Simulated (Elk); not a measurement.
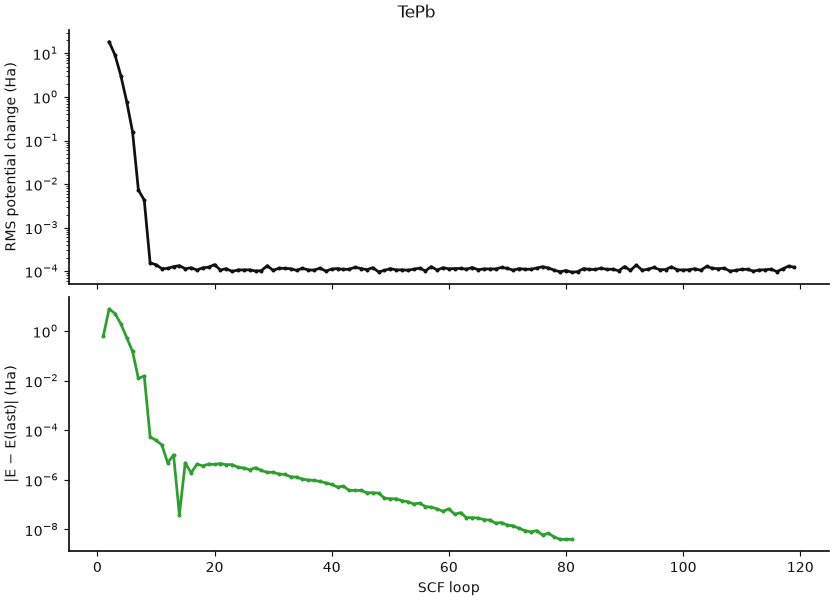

The plot shows the SCF loops of a calculation: RMS potential change, distance of the total energy from its last value. Energy differences below 3 × 10⁻⁹ Ha aren't drawn. The target for the potential change is 10⁻⁶ Ha, and the program also tests an averaged energy change.

Program: Elk.

```
tasks
  0
  110
  115

xctype
  20

rgkmax
  8.0

gmaxvr
  16.0

lmaxapw
  10

lmaxo
  7

lmaxi
  3

nrmtscf
  2.0

nempty
  8

epspot
  1e-06

epsengy
  1e-05

maxscl
  120

hmaxvr
  6.0

lradstp
  4

swidth
  0.001

tforce
  .true.

ptnucl
  .false.

sppath
  './'

avec
  0.00000000000 6.09814620417 6.09814620417
  6.09814620417 0.00000000000 6.09814620417
  6.09814620417 6.09814620417 0.00000000000

atoms
  2
  'Te.in'
  1
  0.500000000000 0.500000000000 0.500000000000   0.000 0.000 0.000
  'Pb.in'
  1
  0.000000000000 0.000000000000 0.000000000000   0.000 0.000 0.000

ngridk
  8 8 8
```

How did this run end?

The run gave up at step 120 without converging. The potential change stalls around 10⁻⁴ from about step 9 on.

What is the potential change at the start and at the end?

It starts near 20 and ends near 10⁻⁴ Ha.

Time and hardware: the Elk run behind this (2 atoms in its input) lasted 3.4 min of wall time on one thread (processor not recorded).
